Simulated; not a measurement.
# ZnSe (Stilleite, F-43m): phonons and vibrational spectra, part 2 of 2

Aim: the phonons of ZnSe (Stilleite, F-43m) at a cell relaxed beforehand at this level. After the zone centre comes a 4×4×4 q mesh on a 12×12×12 k mesh.

DFT LDA, scalar-relativistic, plane waves, PAW.

So far. Step 2 (Modes at Γ): Before it was imposed, the acoustic sum rule was missed by 8.5e-5 eV/Å² and the charge sum rule by 4.4e-4 e. Small misses are needed for a sound result but don't prove that mesh and cutoff are converged. The lowest optical mode is real, 218 cm⁻¹.

## (3) The dispersion

Stability and thermal properties need the whole zone. Linear response on a 4×4×4 q mesh gives force constants as far as a supercell of that size would, and the tensors from the zone-centre run are typed in so that the long-range dipole term is interpolated apart.

input.yaml

```yaml
crystal:
  lattice:
    - [0.0, 2.783768019, 2.783768019]
    - [2.783768019, 0.0, 2.783768019]
    - [2.783768019, 2.783768019, 0.0]
  atoms:
    - { symbol: Zn, position: [0.0, 0.0, 0.0] }
    - { symbol: Se, position: [0.25, 0.25, 0.25] }
kpoints:
  mp_grid: { grid: [12, 12, 12] }
hamiltonian:
  xc: lda
scf:
  occupations: { method: fixed }
output:
  eigenvalues: true
phonons:
  method: dfpt
  qmesh: [4, 4, 4]
  temperatures: { t_max: 1000, t_step: 50 }
  qpath:
    path:
      - [[0.0, 0.0, 0.0], [-0.5, -0.5, 0.0], [-0.375, -0.375, 0.25]]
      - [[-0.375, 0.0, 0.375], [0.0, 0.0, 0.0], [0.0, 0.0, 0.5], [-0.5, -0.25, 0.25], [-0.5, -0.5, 0.0]]
    npoints: 10
  non_analytic_term:
    high_frequency_dielectric_tensor: [[7.5186, 0.0, 0.0], [0.0, 7.5186, 0.0], [0.0, 0.0, 7.5186]]
    born_effective_charges:
      - { species: Zn, tensor: [[1.9729, 0.0, 0.0], [0.0, 1.9729, 0.0], [0.0, 0.0, 1.9729]] }
      - { species: Se, tensor: [[-1.9729, 0.0, 0.0], [0.0, -1.9729, 0.0], [0.0, 0.0, -1.9729]] }
    source: "zone-centre run at this cell"
```

The run is started by

```
$ dft run input.yaml --threads 4 --pin off --max-ram 7168MiB --backend cpu --events-out ev --progress --plain --runs-dir out
```

Numbers of over 12 decimals in the logs are rounded to 6 here.

What it wrote:

```text
Warning: phonons: the dynamical matrix that this run interpolates holds no multipole term above the dipole-dipole one, and a site of this crystal is no centre of inversion, so its interpolated transverse optical and acoustic branches and sound speeds can stay off near Gamma, and the density of states and the thermodynamics with them. What a run solves at a wave vector of phonons.qpoints, Gamma apart, where the deck admits one, is free of this, and under fd what a larger phonons.supercell samples
[...]
Crystal: 2 atoms, lattice volume = 43.145 Å³
Basis set: ecut = 420 eV, 869 PW (Γ), exchange–correlation on 54×54×54 points (8 copies of the dense FFT grid, shifted against one another)
Bands: 18, of which v1, the nominal top of the filled ones, is band 14 counted from 1 (13 counted from 0)
Symmetry: 24 space group operations
k-points: 72 of 1728 (time reversal used)
[...]
SCF iter   1: F=—  HF=-8630.853639 eV  |F-HF|=—  |Δ(HF+E_count)|=         —  Δρ=5.41e-3  dr2=7.09e-3  ethr=1.77e-3  ⟨swp⟩=4.9  Hψ=5979  notcnv=0  defer=130
[...]
SCF iter   9: F=-8630.851224 eV  HF=-8630.851224 eV  |F-HF|=7.28e-12  |Δ(HF+E_count)|=  7.28e-11  Δρ=5.11e-8  dr2=7.80e-13  ethr=1.00e-12  ⟨swp⟩=7.2  Hψ=6906  notcnv=0
SCF 1 converged in 9 iterations: F = -8630.851224 eV  dr2 = 7.80e-13
[...]
NSCF: frozen V_eff on 72 k-points
[...]
DFPT response loops at q = (0, 0, 0) (fractional): preconditioner auto → none (the input reference at scf.mixing.eps_inf says where Resta's filter doesn't serve); β = 0.50; Broyden in place of MSR1
[...]
SCF converged after 9 iterations
Free energy (F): -8630.851224 eV
[...]
Internal energy: -8630.851224 eV  (E = F + TS)
E sigma→0 (E₀):  -8630.851224 eV
Fermi energy:    7.206657 eV
[...]
--- Band table (eV; the first three rows and the last of 72) ---
  k-point 0: bands = [... 10 lower, 0.7523, 7.2067, 7.2067, 7.2067, 8.4569, 12.9063, 12.9063, 12.9063]
  k-point 1: bands = [... 10 lower, 0.7513, 6.4016, 7.1272, 7.1272, 9.1024, 12.8409, 13.0378, 13.0378]
  k-point 2: bands = [... 10 lower, 0.7500, 5.1673, 6.9256, 6.9256, 9.7479, 13.0111, 13.3378, 13.3378]
  k-point 71: bands = [... 10 lower, 1.0983, 2.1941, 4.1828, 4.2512, 12.5562, 12.9005, 14.1378, 14.7695]
--- Phonons (Γ-DFPT): 2 representative perturbations + reference (Σ response iterations 6) ---
  ASR residual: 1.384e-5 → 0.000e0 eV/Å²; symmetrization residual: 5.729e-6 eV/Å²
  ASR residual per site (eV/Å²): 1.38e-5 9.66e-6
  Γ frequencies (cm⁻¹): 0.00 0.00 0.00 217.86 217.86 217.86
--- Phonons (arbitrary-q DFPT): 8 irreducible q on the 4×4×4 mesh ---
  q = [0.0000, 0.0000, 0.0000] (star 1, of the zone-centre solve; hermiticity 1.84e-6, symmetrization 4.27e-12): -0.00 -0.00 0.00 217.86 217.86 217.86
  q = [0.0000, 0.0000, 0.2500] (star 8, 2 solved perturbations on 936 of 1728 k-point pairs; hermiticity 4.31e-7, symmetrization 2.33e-12): 43.97 43.97 115.61 218.30 218.30 242.18
[...]
q = [0.0000, 0.2500, 0.2500] (star 6, 4 solved perturbations in 1608 linear systems a pass and spin channel, the states on 510 of 1728 k-point pairs; hermiticity 8.25e-7, symmetrization 3.91e-13): 60.94 60.94 118.42 218.83 218.83 243.22
[...]
sum rule: each row above includes the acoustic sum rule's correction from the zone centre's row sums; it moved no ω² by more than (0.24 cm⁻¹)²
  mesh force constants: q→R imaginary residual 1.76e-18; ASR residual 1.384e-5 → 0.000e0 eV/Å²; symmetrization residual 5.329e-15 eV/Å²
  interpolated dispersion: 63 rows × 6 modes
  density of states and harmonic sums: on the 20×20×20 q-mesh, interpolated from the force constants of a 4×4×4 supercell (with the dipole–dipole term of supplied tensors)
  largest difference from the sums on the solved wave vectors: F 1.12e-2 eV, S 1.52e-5 and C_V 4.00e-6 eV/K
  zero-point energy: 0.059449 eV/cell   skipped modes (ω ≤ 0): 3   left out of the sums: 6.25e-5 of the cell's modes: C_V's classical limit lies that fraction below 3 k_B per atom; for a crystal, a wire or a layer, F and S can be off by more, and a phonons.interpolated_qmesh denser along its periods is the remedy for the sampling
```

It took 5.7 min on 4 threads of Arm Neoverse V1, shared host; peak memory 3 GiB.

Numbers from this step:

* sum-rule residual before enforcement: 1.38e-5 eV/Å²
* lowest frequency on the path: 0 cm⁻¹
* highest frequency on the path or at a solved wavevector: 252.9 cm⁻¹
* mean frequency: 159.8 cm⁻¹
* Debye temperature (second moment): 324 K
* logarithmic mean frequency: 140.1 cm⁻¹
* lowest mode on the q mesh (acoustic modes at Γ apart): 43.97 cm⁻¹
* zero-point energy per atom: 29.72 meV
* heat capacity at 300 K: 23.56 J/(mol atoms K)
* vibrational entropy at 300 K: 35.58 J/(mol atoms K)

Frequencies (cm⁻¹) solved at each irreducible wavevector; negative means imaginary. Frequencies by wavevector, by row:

```csv
q in reciprocal lattice units,star,mode 1,mode 2,mode 3,mode 4,mode 5,mode 6
0 0 0,1,0,0,0,217.9,217.9,217.9
0 0 0.25,8,44,44,115.6,218.3,218.3,242.2
0 0 -0.5,4,54,54,174.8,220.1,220.1,220.8
0 0.25 0.25,6,60.9,60.9,118.4,218.8,218.8,243.2
0 0.25 -0.5,24,67,88,162.8,213,220.7,232.1
0 0.25 -0.25,12,61.6,88.4,146.4,214.7,218.5,235.9
0 -0.5 -0.5,3,69.8,69.8,199.8,205.2,223.2,223.2
0.25 -0.5 -0.25,6,83.9,94.5,185.5,185.7,224.7,234.3
```

Interpolated from a 4×4×4 q mesh, with the LO-TO term (at Γ the limit along the path; where Γ stands inside the path, tables give the limit on arrival). The phonon branches at the labelled points (cm⁻¹):

| point | branch 1 | branch 2 | branch 3 | branch 4 | branch 5 | branch 6 |
| --- | --- | --- | --- | --- | --- | --- |
| Γ | 0 | 0 | 0 | 218 | 218 | 253 |
| X | 70 | 70 | 200 | 205 | 223 | 223 |
| U | 70 | 91 | 183 | 198 | 221 | 234 |
| jump to K | 70 | 91 | 183 | 198 | 221 | 234 |
| Γ | 0 | 0 | 0 | 218 | 218 | 253 |
| L | 54 | 54 | 175 | 220 | 220 | 221 |
| W | 84 | 94 | 186 | 186 | 225 | 234 |
| X | 70 | 70 | 200 | 205 | 223 | 223 |

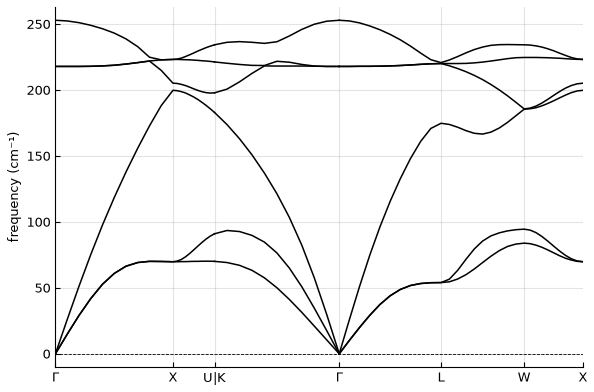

Phonon branches along the path.

The phonon density of states has structure finer than the step of the table below, so its rows give means over 10 cm⁻¹, whole bins alone (the curve runs from 1 to 253 cm⁻¹). Peaks (cm⁻¹: height): 71.0: 0.0836, 219.0: 0.303, 233.0: 0.127.

Tetrahedra on a 20×20×20 mesh, mean over bins of 2 cm-1. Interpolated from a 4×4×4 q mesh. Phonon density of states against wavenumber; means over each step:

```csv
wavenumber (cm⁻¹),phonon density of states (1/cm⁻¹/cell)
10,2.8e-4
20,0.00128
30,0.00322
40,0.00671
50,0.0165
60,0.0387
70,0.0610
80,0.0415
90,0.0360
100,0.00246
110,0.00332
120,0.00451
130,0.00614
140,0.00842
150,0.0119
160,0.0194
170,0.0244
180,0.0103
190,0.00583
200,0.0177
210,0.0293
220,0.152
230,0.0670
240,0.0273
```

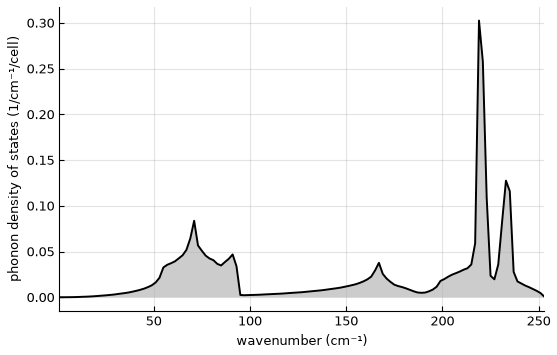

Phonon density of states, plotted against wavenumber.

The partial phonon density of states has structure finer than the step of the table below, so its rows give means over 20 cm⁻¹, whole bins alone (the curve runs from -10 to 270 cm⁻¹). Peaks (cm⁻¹: height): Se 71.0: 0.0297, 220.5: 0.114, 232.9: 0.0635; Zn 71.0: 0.0392, 166.0: 0.0151, 220.5: 0.102, 232.9: 0.0395.

Phonopy on the run's constants, 17x17x17 mesh, Gaussian sigma 2.0 cm-1. Interpolated from a 4×4×4 q mesh. Table of partial phonon density of states by wavenumber; means over each step; values in 1/cm⁻¹/cell:

```csv
wavenumber (cm⁻¹),Se,Zn
0,3.3e-5,2.9e-5
20,8.3e-4,7.2e-4
40,0.00374,0.00354
60,0.0183,0.0210
80,0.0189,0.0271
100,0.00430,0.00620
120,0.00235,0.00218
140,0.00434,0.00428
160,0.00962,0.0104
180,0.00606,0.00536
200,0.00831,0.00886
220,0.0496,0.0436
240,0.0232,0.0164
```

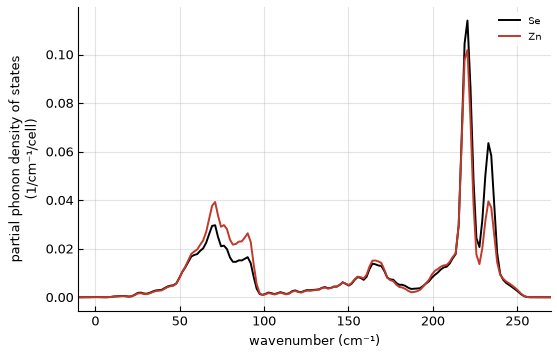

Partial phonon density of states against wavenumber.

Second derivatives of the energy by pair, one row for each kind of neighbour of each atom listed. Each entry sums the pair over the periodic images of the supercell that the q mesh stands for, and in a polar crystal it holds the long-range dipole part too. Force constants by pair, by row:

```csv
atom,neighbour,distance (Å),third of the trace (eV/Å²),along the pair's line (eV/Å²)
Zn1,itself,0,6.856,–
Zn1,Se,2.411,-1.692,-4.489
Zn1,Zn,3.937,0.0056,-0.422
Zn1,Se,4.616,-0.0084,0.0849
Zn1,Zn,5.568,-0.0116,-0.0558
Zn1,Se,6.067,0.0293,0.1505
Zn1,Zn,6.819,-0.0206,-0.0702
Zn1,Se,7.232,0.0075,0.0254
Zn1,Se,7.232,0.0023,0.0204
Se2,itself,0,9.392,–
Se2,Zn,2.411,-1.692,-4.489
Se2,Se,3.937,-0.2164,-0.7158
Se2,Zn,4.616,-0.0084,0.0849
Se2,Se,5.568,0.0016,-0.0257
Se2,Zn,6.067,0.0293,0.1505
Se2,Se,6.819,-0.0073,-0.0328
Se2,Zn,7.232,0.0075,0.0254
Se2,Zn,7.232,0.0023,0.0204
```

Harmonic thermodynamic functions per atom, from the density of states. Interpolated from a 4×4×4 q mesh. Thermodynamic functions, by row:

| T (K) | F_vib (meV/atom) | S (J/mol-atom/K) | C_V (J/mol-atom/K) |
| --- | --- | --- | --- |
| 0 | 29.72 | 0 | 0 |
| 50 | 28.96 | 4.571 | 7.942 |
| 100 | 24.45 | 12.83 | 16.11 |
| 200 | 3.72 | 26.31 | 22.01 |
| 300 | -28.62 | 35.58 | 23.56 |
| 400 | -69.21 | 42.45 | 24.14 |
| 500 | -116.1 | 47.87 | 24.43 |
| 600 | -168.1 | 52.34 | 24.58 |
| 700 | -224.4 | 56.14 | 24.68 |
| 800 | -284.3 | 59.44 | 24.74 |
| 900 | -347.4 | 62.35 | 24.78 |
| 1000 | -413.4 | 64.96 | 24.81 |

Harmonic mean-square displacement, third of the trace. Interpolated from a 4×4×4 q mesh. Mean square displacements, by row:

| T (K) | Zn1 U_eq (Å²) | Se2 U_eq (Å²) |
| --- | --- | --- |
| 0 | 0.00228 | 0.00174 |
| 100 | 0.00457 | 0.00349 |
| 300 | 0.01222 | 0.00924 |
| 600 | 0.02414 | 0.01823 |

Symmetry leaves 8 wavevectors to solve. The lowest mode among them, the acoustic zeros apart, lies at q = (0, 0, 0.25) and is real, 44.0 cm⁻¹.

## (4) The same by displaced supercells

Finite displacements in a 2×2×2 supercell give force constants from forces alone. They are exact at the wavevectors that the supercell holds, where they check the linear-response result.

Edit input.yaml of step 3 so:

```diff
@@ -17,4 +17,4 @@
 phonons:
-  method: dfpt
-  qmesh: [4, 4, 4]
+  method: fd
+  supercell: [2, 2, 2]
   temperatures: { t_max: 1000, t_step: 50 }
```

What it wrote:

```text
[...]
Crystal: 16 atoms, lattice volume = 345.159 Å³
Basis set: ecut = 420 eV, 6735 PW (Γ)
Bands: 135, of which v1, the nominal top of the filled ones, is band 112 counted from 1 (111 counted from 0)
Symmetry: 192 space group operations
k-points: 16 of 216 (time reversal used)
[...]
SCF iter   1: F=—  HF=-69046.809795 eV  |F-HF|=—  |Δ(HF+E_count)|=         —  Δρ=5.21e-8  dr2=7.03e-12  ethr=1.00e-12  ⟨swp⟩=3.0  Hψ=5467  notcnv=0
[...]
SCF iter   2: F=-69046.809795 eV  HF=-69046.809795 eV  |F-HF|=1.46e-11  |Δ(HF+E_count)|=  2.91e-11  Δρ=2.99e-8  dr2=1.99e-12  ethr=1.00e-12  ⟨swp⟩=4.7  Hψ=7493  notcnv=0
SCF 1 converged in 2 iterations: F = -69046.809795 eV  dr2 = 1.99e-12
[...]
Symmetry: 6 space group operations
k-points: 32 of 216 (time reversal used)
iter 1 solved again at ethr=3.50e-9 eV; its pass at ethr=3.10e-3 eV (dr2=7.85e-6 eV) is discarded
[...]
SCF iter   9: F=-69046.809774 eV  HF=-69046.809774 eV  |F-HF|=1.46e-11  |Δ(HF+E_count)|=  1.46e-11  Δρ=3.64e-8  dr2=3.12e-12  ethr=1.00e-12  ⟨swp⟩=5.6  Hψ=20231  notcnv=0
SCF 2 converged in 9 iterations: F = -69046.809774 eV  dr2 = 3.12e-12
[...]
SCF iter   5: F=-69046.809774 eV  HF=-69046.809774 eV  |F-HF|=0.00e0  |Δ(HF+E_count)|=  1.46e-11  Δρ=3.54e-8  dr2=1.43e-12  ethr=1.00e-12  ⟨swp⟩=6.5  Hψ=20054  notcnv=0
SCF 3 converged in 5 iterations: F = -69046.809774 eV  dr2 = 1.43e-12
[...]
SCF iter   9: F=-69046.809767 eV  HF=-69046.809767 eV  |F-HF|=2.91e-11  |Δ(HF+E_count)|=    0.00e0  Δρ=2.42e-8  dr2=1.92e-12  ethr=1.00e-12  ⟨swp⟩=5.1  Hψ=21920  notcnv=0
SCF 4 converged in 9 iterations: F = -69046.809767 eV  dr2 = 1.92e-12
[...]
SCF iter   4: F=-69046.809767 eV  HF=-69046.809767 eV  |F-HF|=1.46e-11  |Δ(HF+E_count)|=  1.46e-11  Δρ=2.70e-8  dr2=1.74e-12  ethr=1.00e-12  ⟨swp⟩=6.7  Hψ=21722  notcnv=0
SCF 5 converged in 4 iterations: F = -69046.809767 eV  dr2 = 1.74e-12
[...]
SCF converged after 2 iterations
Free energy (F): -69046.809795 eV
[...]
Internal energy: -69046.809795 eV  (E = F + TS)
E sigma→0 (E₀):  -69046.809795 eV
Fermi energy:    7.206658 eV
[...]
--- Band table (eV; the first three rows and the last of 16) ---
  k-point 0: bands = [... 108 lower, 6.2523, 7.2067, 7.2067, 7.2067, 8.4569, 9.6560, 9.6560, 9.6560, ... 19 higher]
  k-point 1: bands = [... 108 lower, 6.3055, 6.4016, 7.1272, 7.1272, 9.1024, 9.6984, 10.1050, 10.1050, ... 19 higher]
  k-point 2: bands = [... 108 lower, 6.4566, 6.4566, 6.9256, 6.9256, 9.7479, 9.8078, 10.4637, 10.4637, ... 19 higher]
  k-point 15: bands = [... 108 lower, 6.0303, 6.0303, 6.2907, 6.2907, 11.3331, 11.3331, 11.4138, 11.4138, ... 19 higher]
--- Phonons: 4 displaced members + reference (amplitude 0.0025 Å, Σ member SCF iterations 27) ---
  symmetry images taken by strict's conditions (phonons.symmetry_images: auto; settled by the asymmetry read); asymmetry of the core-correction force 5.5e-7 eV/Å at the most on a site, 5.8e-6 eV/Å summed over every site of the supercell
  ASR residual: 6.036e-5 → 0.000e0 eV/Å²; symmetrization residual: 1.337e-5 eV/Å²
  largest component of a force at the reference: 1.1e-16 eV/Å
  ASR residual per site (eV/Å²): 2.40e-5 6.04e-5
  Γ frequencies (cm⁻¹): 0.00 0.00 0.00 217.86 217.86 217.86
[...]
```

Wall time 2.9 min (4 threads); peak memory 2 GiB; 11 min of CPU time.

This step gave:

| Quantity | Value |
| --- | --- |
| atoms in the supercell | 16 |
| sum-rule residual before enforcement | 6.04e-5 eV/Å² |

Interpolated from a 2×2×2 supercell, rough between the solved points, with the LO-TO term (at Γ the limit along the path; where Γ stands inside the path, tables give the limit on arrival). The phonon branches at the labelled points (cm⁻¹):

| point | branch 1 | branch 2 | branch 3 | branch 4 | branch 5 | branch 6 |
| --- | --- | --- | --- | --- | --- | --- |
| Γ | 0 | 0 | 0 | 218 | 218 | 253 |
| X | 70 | 70 | 200 | 205 | 223 | 223 |
| U | 67 | 105 | 179 | 198 | 222 | 233 |
| jump to K | 67 | 105 | 179 | 198 | 222 | 233 |
| Γ | 0 | 0 | 0 | 218 | 218 | 253 |
| L | 54 | 54 | 175 | 220 | 220 | 221 |
| W | 84 | 103 | 180 | 188 | 228 | 232 |
| X | 70 | 70 | 200 | 205 | 223 | 223 |

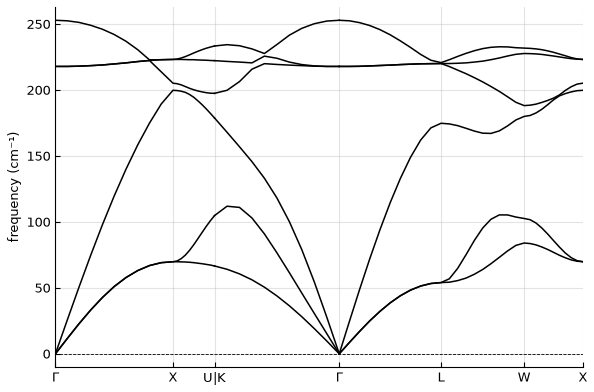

Phonon branches along the path.

The phonon density of states has structure finer than the step of the table below, so its rows give means over 10 cm⁻¹, whole bins alone (the curve runs from 1 to 253 cm⁻¹). Peaks (cm⁻¹: height): 69.0: 0.0504, 167.0: 0.0420, 221.0: 0.239, 229.0: 0.110.

Tetrahedra on a 20×20×20 mesh, mean over bins of 2 cm-1. Interpolated from a 2×2×2 supercell, rough between the solved points. Phonon density of states against wavenumber; means over each step:

```
wavenumber (cm⁻¹)  phonon density of states (1/cm⁻¹/cell)
               10                                  4.7e-4
               20                                 0.00209
               30                                 0.00535
               40                                  0.0113
               50                                  0.0263
               60                                  0.0460
               70                                  0.0428
               80                                  0.0234
               90                                  0.0196
              100                                  0.0232
              110                                  0.0109
              120                                 0.00442
              130                                 0.00602
              140                                 0.00836
              150                                  0.0121
              160                                  0.0199
              170                                  0.0260
              180                                 0.00839
              190                                 0.00570
              200                                  0.0191
              210                                  0.0252
              220                                   0.146
              230                                  0.0891
              240                                  0.0131
```

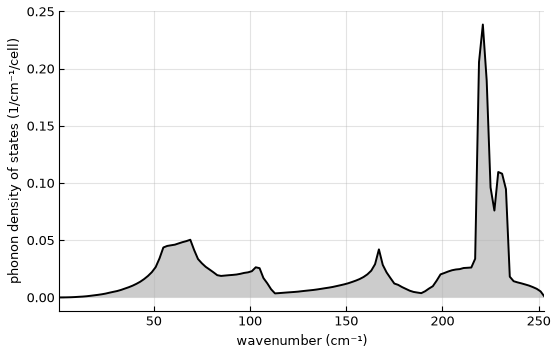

Phonon density of states, plotted against wavenumber.

At Γ the two methods differ by at most 0.0 cm⁻¹.

## (5) Summary of results

```json
{
  "space group (within 0.01 Å)": "F-43m",
  "volume per atom": "21.6 Å³",
  "gap on the k-mesh": "1.25 eV",
  "highest optical mode at the zone centre (no LO-TO term)": "218 cm⁻¹",
  "top of the zone-centre spectrum with the field": "253 cm⁻¹",
  "lowest optical zone-centre mode": "218 cm⁻¹",
  "mean high-frequency dielectric constant": "7.52",
  "mean static dielectric constant": "10.1",
  "largest Born charge (third of the trace)": "1.97 e",
  "lowest mode on the q mesh (acoustic modes at Γ apart)": "44.0 cm⁻¹",
  "highest frequency on the path or at a solved wavevector": "253 cm⁻¹",
  "zero-point energy per atom": "29.7 meV",
  "heat capacity at 300 K": "23.6 J/(mol atoms K)",
  "vibrational entropy at 300 K": "35.6 J/(mol atoms K)",
  "Debye temperature (second moment)": "324 K",
  "imaginary modes on the 4×4×4 q mesh": "none"
}
```

**Reading.** The structure is a minimum as far as tested: no mode is imaginary at the 8 irreducible wavevectors of the 4×4×4 mesh, and the softest away from the acoustic zeros lies at 44 cm⁻¹. Without the field, the optical modes at Γ form one degenerate level at 218 cm⁻¹. With the macroscopic field of the longitudinal modes the top of the zone-centre spectrum lies at 253 cm⁻¹, against 218 cm⁻¹ without it. Lattice motion raises the mean dielectric constant from 7.519 to 10.13. The strongest infrared line is at 218 cm⁻¹. Finite displacements and linear response differ by 0.0 cm⁻¹ in the highest zone-centre mode. With the field response the log warns that the k mesh is coarse for the force constants too, so the frequencies may not be converged. The program warns that the interpolation holds no quadrupole term, so branches close to Γ can be off in this crystal. These are harmonic frequencies at zero temperature: anharmonic shifts, linewidths and thermal expansion are left out.

[Logs are printed without paths, hosts, clocks, repeated set-up lines and the standing remarks that a program may print on its own settings, such as how far it seeks lower states.]

[Hosts, paths, dates, database ids (printed as entryN), source tags and the programs' standing remarks are cut or masked in the printed files.]
